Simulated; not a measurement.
# BN: density of states, PBE and LDA

BN, hexagonal, space group P6₃/mmc (No. 194), a = 2.498 Å and c = 6.636 Å. The same cell was run with PBE and LDA. Each set counts from its own valence-band top. Curves are smoothed (Gaussian, σ = 0.1 eV).

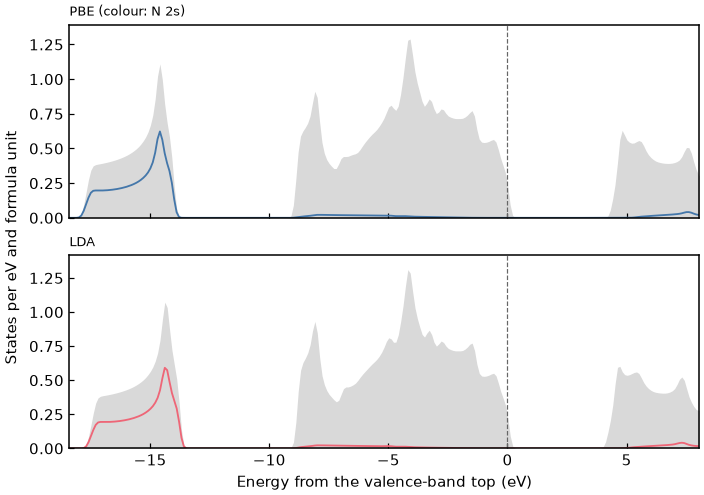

Means are taken over the group of filled bands that holds most of a shell.

| level | gap (eV) | mean energy of filled N 2s (eV) | mean energy of filled N 2p (eV) |
| --- | --- | --- | --- |
| PBE | 4.29 | −15.51 | −4.13 |
| LDA | 4.10 | −15.28 | −4.13 |

The gap is 0.19 eV wider with PBE. Counted from the valence-band top, the filled N 2s states lie at −15.28 eV on average with LDA and at −15.51 eV with PBE.

Values given without a source come from calculations.

What the underlying runs cost (SCF, bands and DOS, BN, 4 atoms, k-mesh 12×12×4, cutoff 420 eV, dense mesh 24×24×8), all on 2 threads of AMD EPYC 7R43 (Zen 3), shared host:

| level | wall time |
| --- | --- |
| PBE | 10 s |
| LDA | 7.4 s |
